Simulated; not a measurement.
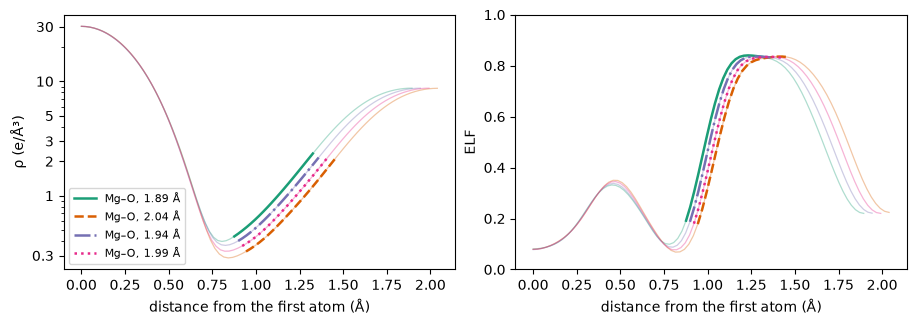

Figure 1: MgO. Valence pseudo-density and ELF along straight lines between neighbouring atoms. Thin, pale parts lie inside the atomic spheres.

Space group Pmm2; a point of a scan over the structure, not its minimum; a structure from a database of computed crystals, not necessarily the ambient phase; not relaxed (largest force 1.4 eV/Å); PAW files of the earlier set (soft_1).

All numbers below come from an electronic-structure code, DFT PBE, scalar-relativistic, plane waves, PAW.

The density is the valence pseudo-density of a PAW calculation; it isn't the true density close to the nuclei.

```
Mg O
1.0
     0.00000    0.00000    5.63354
     5.63354    0.00000    0.00000
     0.00000    5.63354    0.00000
Mg O
6 6
Direct
  0.50000 0.25000 0.99241
  0.25000 0.00000 0.50839
  0.00000 0.50000 0.73999
  0.50000 0.75000 0.99241
  0.75000 0.00000 0.50839
  0.00000 0.50000 0.23999
  0.00000 0.25000 0.51502
  0.25000 0.50000 0.00250
  0.50000 0.00000 0.74647
  0.00000 0.75000 0.51502
  0.75000 0.50000 0.00250
  0.50000 0.00000 0.24647
```

Compare the contacts.

Mg–O (1.89 Å): ρ is about 0.53 e/Å³ halfway; the ELF peaks at about 0.85 in the valence shell of O, 0.7 Å from its nucleus, and is about 0.40 at the midpoint (an ionic contact with no shared pair).
Mg–O (2.04 Å): ρ is about 0.39 e/Å³ halfway; the ELF peaks at about 0.85 in the valence shell of O, 0.6 Å from its nucleus, and is about 0.40 at the midpoint; a largely ionic contact.
Mg–O (1.94 Å): ρ at the midpoint is about 0.48 e/Å³; the ELF peaks at about 0.85 in the valence shell of O, 0.7 Å from its nucleus, and is about 0.40 at the midpoint: an ionic contact with no shared pair.
Mg–O (1.99 Å): ρ is about 0.43 e/Å³ halfway; the ELF peaks at about 0.85 in the valence shell of O, 0.6 Å from its nucleus, and is about 0.35 at the midpoint (a largely ionic contact).

The PBE single point behind this (12 atoms in its input) took 14 s of wall time on 4 threads of Arm Neoverse V1, with a peak memory of 0.75 GiB. Launch command: `dft run input.yaml --threads 4 --pin off --max-ram 8192MiB --backend cpu --events-out ev --progress --plain --runs-dir out`. The host was shared with other jobs. The program was a development build.
